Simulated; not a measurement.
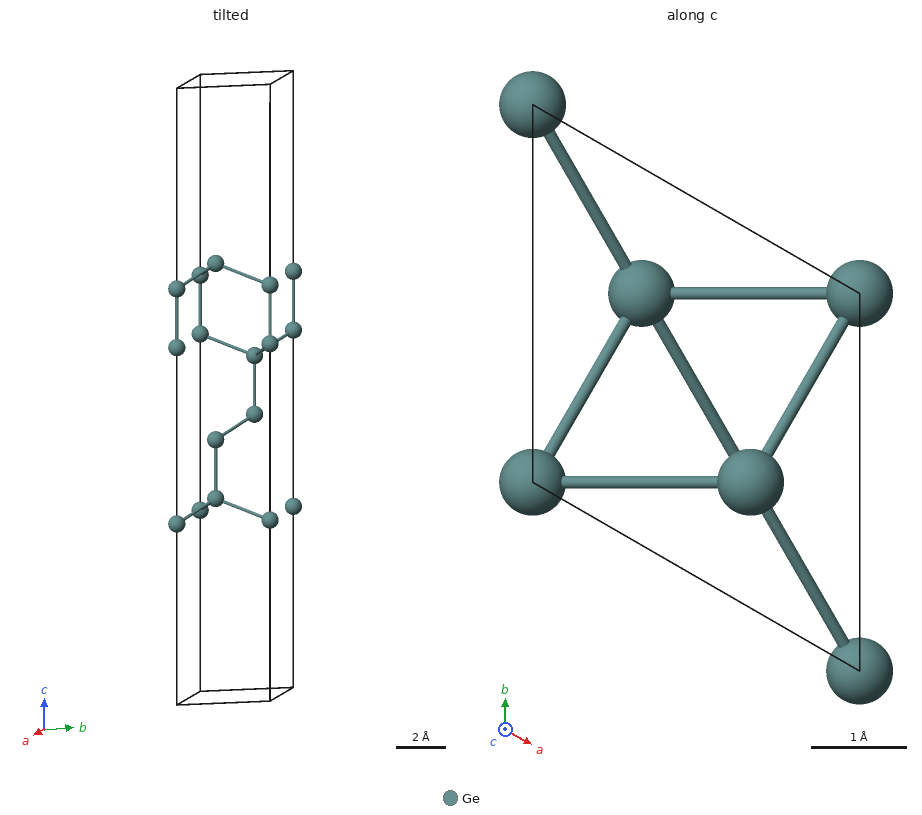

This ball-and-stick model is shown slightly off an axis and along the c axis. One simulation cell is framed, with atoms on its boundary repeated.

Notes on the structure:

The element is germanium. The cell holds eight atoms. The coordination, counted out to bonding distance, is Ge 3 to 4 (mean 3.8). The contacts within bonding distance build Ge layers parallel to (001).

The structure was taken from a structure based on an entry of the Materials Project, from which, or from its relaxed cell, a slab was cut. Earlier steps of the study may have refined or changed the cell and positions. The program was used for an electronic-structure calculation on it.

The LDA single point behind this (8 atoms in its input) took 8.8 s on 4 threads of Arm Neoverse V2, with a peak memory of 0.83 GiB. The host was shared, and the program was a development build.
